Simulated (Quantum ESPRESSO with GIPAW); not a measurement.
# ¹¹⁹Sn powder pattern of SnS₂ at rest

SnS₂ in the cubic space group Fd3̄m. The magnetic shielding tensors come from a GIPAW calculation (PBEsol, Quantum ESPRESSO), after the atoms had been relaxed in the given cell. The plot shows what the Sn site would give in a powder that doesn't spin, from the shielding tensor alone; couplings to other nuclei are left out, and 0.76 ppm of broadening is added. No reference line is used, so all values count from the isotropic shift.

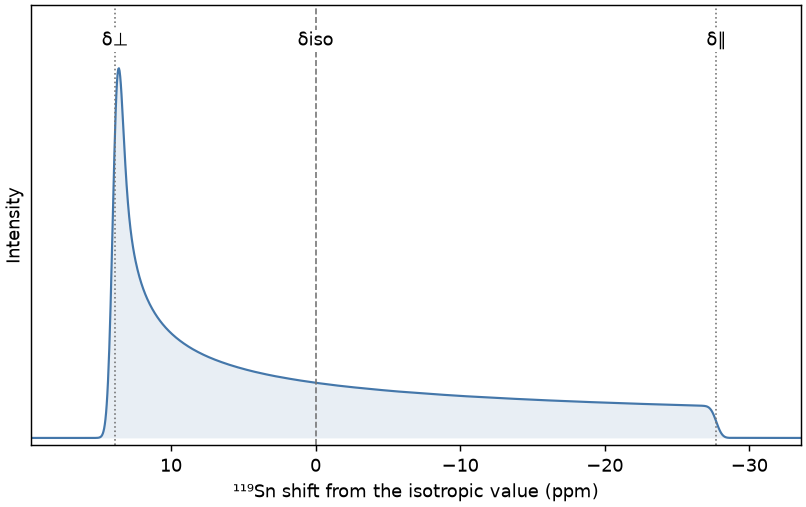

Each Sn atom has six S at 2.58 Å. Two of the three principal shifts coincide, so the pattern has one high edge at δ⊥ = 13.9 ppm, where the field lies across the unique axis, and runs out at δ∥ = −27.7 ppm, where it lies along it. Far more crystallites have the axis across the field than along it, which is why the edge at δ⊥ is the high one. The span is 41.6 ppm and the skew 1.00. Fast spinning at the magic angle would gather all this into one line at zero, the mean of the three. No spin–orbit coupling is included, which matters for Sn and for light atoms bound to it. This is not the usual form of SnS₂, which has the space group P3̄m1.

Wall times in the study that this comes from, which may hold more runs than are used here (PBEsol, SnS2, 12 atoms, k-mesh 7×7×7, cutoff 55 Ry), all on 4 MPI ranks of Arm Neoverse V2, shared host:

| program | run | wall time |
| --- | --- | --- |
| Quantum ESPRESSO's pw.x | SCF | 2.4 min |
| Quantum ESPRESSO's gipaw.x | NMR shieldings | 50 min |

Each time is that of one step. Some steps read the files of earlier runs, which need not all be listed here.

[This study's Quantum ESPRESSO runs used a patched development version (8.0dev).]
